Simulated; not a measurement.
**BClH4Si: Born-Oppenheimer dynamics**

What does BClH4Si do in its first 15 fs with a Nosé-Hoover thermostat, with the temperature set to 700 K?

Method: r2SCAN/def2-SVP with rVV10 dispersion; program: unnamed code, Gaussian basis.

## Step 1: The relaxed structure

The structure was relaxed beforehand with PBE0-D4 in a triple-zeta def2 set.

SMILES `B[SiH2]Cl`, 7 atoms, charge 0, spin multiplicity 1.

Atoms are counted from 1 here; the program's logs count them from 0.

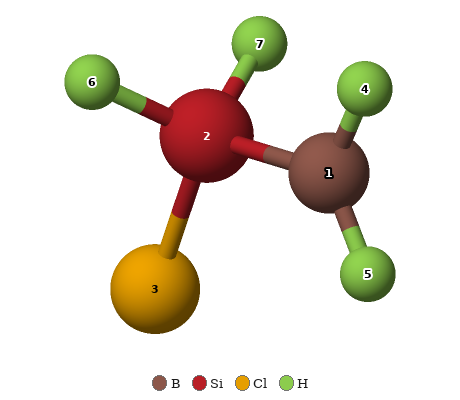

The structure; boron brown, silicon red, chlorine amber, hydrogen green; atoms are numbered from 1 in the order of the file.

## Step 2: The run

File in.yaml:

```yaml
crystal:
  periodic: [false, false, false]
  atoms:
    - {symbol: B, position_ang: [-1.019711, 0.003000, -0.689648]}
    - {symbol: Si, position_ang: [0.626985, -0.105926, 0.445197]}
    - {symbol: Cl, position_ang: [1.793681, 1.595890, 0.380320]}
    - {symbol: H, position_ang: [-1.746343, -0.947366, -0.719322]}
    - {symbol: H, position_ang: [-1.315778, 0.962965, -1.333305]}
    - {symbol: H, position_ang: [0.245609, -0.331359, 1.866117]}
    - {symbol: H, position_ang: [1.476857, -1.245303, 0.004843]}
basis:
  gaussian: {orbitals: def2-SVP}
hamiltonian: {xc: {name: r2SCAN}, dispersion: rvv10}
md: {timestep: 0.5 fs, n_steps: 30, ensemble: nvt_nose_hoover, temperature: 700, initial_velocities: maxwell_boltzmann, seed: 941}
```

Started as:

```bash
dft run in.yaml --threads 2 --pin off --events-out ev --progress --plain --max-ram 4352MiB
```

The log of the run (excerpt; [...] marks lines left out):

```text
Functional definition: r2SCAN+rVV10
  name "r2SCAN+rVV10"
  cite "Furness, Kaplan, Ning, Perdew & Sun, J. Phys. Chem. Lett. 11, 8208 (2020) doi:10.1021/acs.jpclett.0c02405"
  cite "Furness, Kaplan, Ning, Perdew & Sun, J. Phys. Chem. Lett. 11, 9248 (2020) doi:10.1021/acs.jpclett.0c03077"
  cite "Vydrov & Van Voorhis, J. Chem. Phys. 133, 244103 (2010) doi:10.1063/1.3521275"
  cite "Sabatini, Gorni & de Gironcoli, Phys. Rev. B 87, 041108(R) (2013) doi:10.1103/PhysRevB.87.041108"
  cite "Ning et al., Phys. Rev. B 106, 075422 (2022) doi:10.1103/PhysRevB.106.075422"
  parent "r2scan"
[...]
777 factors; their error is unknown
[...]
mean field -21130.93717734 eV, -776.5476182037 hartree, gradient 6.1e-5 eV, S^2 0.000000; 0 other end points of the search recorded, 0 dependent functions left out
[...]
reference -21130.93718617 eV, -776.5476185281 hartree; 20, 20 occupied and 50, 50 virtual orbitals, 777 factors
md step     0: t =     0.00 fs  T =   700.0 K  F+E_penalty+E_count = -21130.93717734 eV  E_kin = 0.452410 eV  conserved = -21130.48476735 eV  (24 SCF iters)
[...]
md step     7: t =     3.50 fs  T =   447.9 K  F+E_penalty+E_count = -21130.77373140 eV  E_kin = 0.289471 eV  conserved = -21130.48429233 eV  (28 SCF iters)
[...]
md step    14: t =     7.00 fs  T =   147.6 K  F+E_penalty+E_count = -21130.57909656 eV  E_kin = 0.095367 eV  conserved = -21130.48391527 eV  (29 SCF iters)
[...]
md step    21: t =    10.50 fs  T =   166.2 K  F+E_penalty+E_count = -21130.59114114 eV  E_kin = 0.107419 eV  conserved = -21130.48415587 eV  (28 SCF iters)
[...]
md step    28: t =    14.00 fs  T =   386.7 K  F+E_penalty+E_count = -21130.73291234 eV  E_kin = 0.249905 eV  conserved = -21130.48424134 eV  (28 SCF iters)
[...]
md step    29: t =    14.50 fs  T =   430.6 K  F+E_penalty+E_count = -21130.76124294 eV  E_kin = 0.278322 eV  conserved = -21130.48436040 eV  (28 SCF iters)
[...]
md step    30: t =    15.00 fs  T =   472.3 K  F+E_penalty+E_count = -21130.78809128 eV  E_kin = 0.305276 eV  conserved = -21130.48448721 eV  (25 SCF iters)
Total energy: -21130.78810010 eV, -776.5421397162 hartree
Atom 0 at    -0.992918    -0.010801    -0.662892 Å, force    -0.033729     0.561154    -0.355016 eV/Å
Atom 1 at     0.608596    -0.108031     0.440067 Å, force     0.626588     0.540718     0.000487 eV/Å
Atom 2 at     1.797245     1.592533     0.377757 Å, force     0.128217     0.393982    -0.096431 eV/Å
Atom 3 at    -1.590987    -1.002462    -0.896352 Å, force    -0.494777    -0.453784    -0.141630 eV/Å
Atom 4 at    -1.328403     1.052733    -1.108105 Å, force    -0.264320     0.010547    -0.111343 eV/Å
Atom 5 at     0.155898    -0.139188     1.844112 Å, force    -0.015230    -0.520148     0.419962 eV/Å
Atom 6 at     1.523520    -1.147427    -0.075194 Å, force     0.053250    -0.532468     0.283970 eV/Å
Dipole moment:    -0.276714    -0.298527    -0.029100 e Å
```

Wall time 76 s (2 threads of Arm Neoverse V2, shared host).

## Step 3: The trajectory

One row in 2; energies are counted from the first frame:

| time (fs) | T (K) | potential (meV) | conserved (meV) | Si2–H6 (Å) |
| --- | --- | --- | --- | --- |
| 0.0 | 700 | 0.0 | 0.00 | 1.488 |
| 1.0 | 667 | 21.2 | 0.11 | 1.508 |
| 2.0 | 596 | 67.8 | 0.28 | 1.528 |
| 3.0 | 500 | 129.7 | 0.42 | 1.544 |
| 4.0 | 395 | 197.8 | 0.54 | 1.553 |
| 5.0 | 292 | 264.2 | 0.67 | 1.556 |
| 6.0 | 206 | 320.2 | 0.80 | 1.550 |
| 7.0 | 148 | 358.1 | 0.85 | 1.536 |
| 8.0 | 122 | 374.4 | 0.80 | 1.517 |
| 9.0 | 126 | 371.9 | 0.70 | 1.494 |
| 10.0 | 150 | 356.7 | 0.62 | 1.472 |
| 11.0 | 186 | 333.5 | 0.63 | 1.455 |
| 12.0 | 235 | 301.7 | 0.69 | 1.445 |
| 13.0 | 303 | 258.3 | 0.68 | 1.446 |
| 14.0 | 387 | 204.3 | 0.53 | 1.457 |
| 15.0 | 472 | 149.1 | 0.28 | 1.476 |

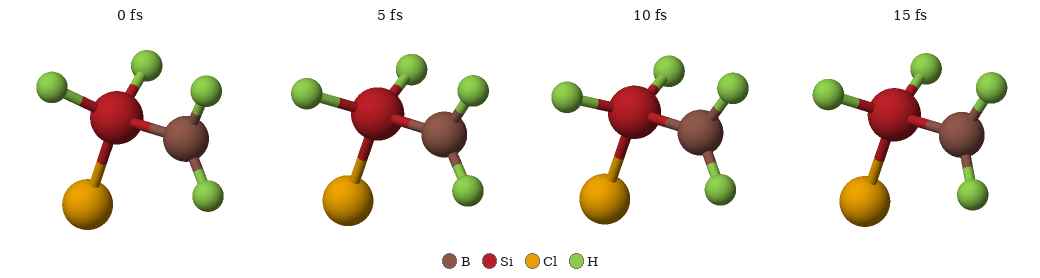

Four frames; sticks are those of the first frame.

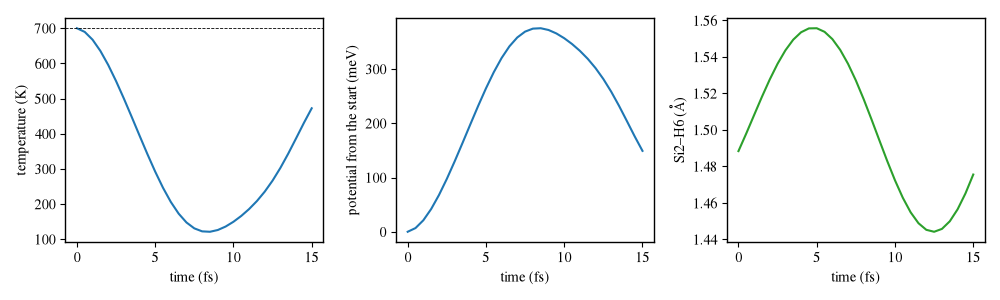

Temperature (the set value dashed), potential energy and the bond that swings most.

Positions (Å) and forces (eV/Å) at 15.0 fs:

```xyz
7

B    -0.993   -0.011   -0.663   -0.034    0.561   -0.355
Si    0.609   -0.108    0.440    0.627    0.541    0.000
Cl    1.797    1.593    0.378    0.128    0.394   -0.096
H    -1.591   -1.002   -0.896   -0.495   -0.454   -0.142
H    -1.328    1.053   -1.108   -0.264    0.011   -0.111
H     0.156   -0.139    1.844   -0.015   -0.520    0.420
H     1.524   -1.147   -0.075    0.053   -0.532    0.284
```

## Step 4: What came out

```
                              quantity                          value
                                length             30 steps of 0.5 fs
     temperature, first and last frame                     700, 472 K
              temperature, second half  mean 237 K, from 121 to 472 K
                swing of the potential                        375 meV
largest change of the conserved energy                       0.85 meV
                       range of Si2–H6               1.444 to 1.556 Å
```

In words: The temperature starts at 700 K and ranges from 121 to 700 K; in so small a system it swings widely. The conserved energy moves by 0.85 meV, 0.2 % of the potential's swing, so the step is short enough for this stretch. Si2–H6 swings most, by 0.11 Å; no bond breaks. A run of 15 fs gives no averages.
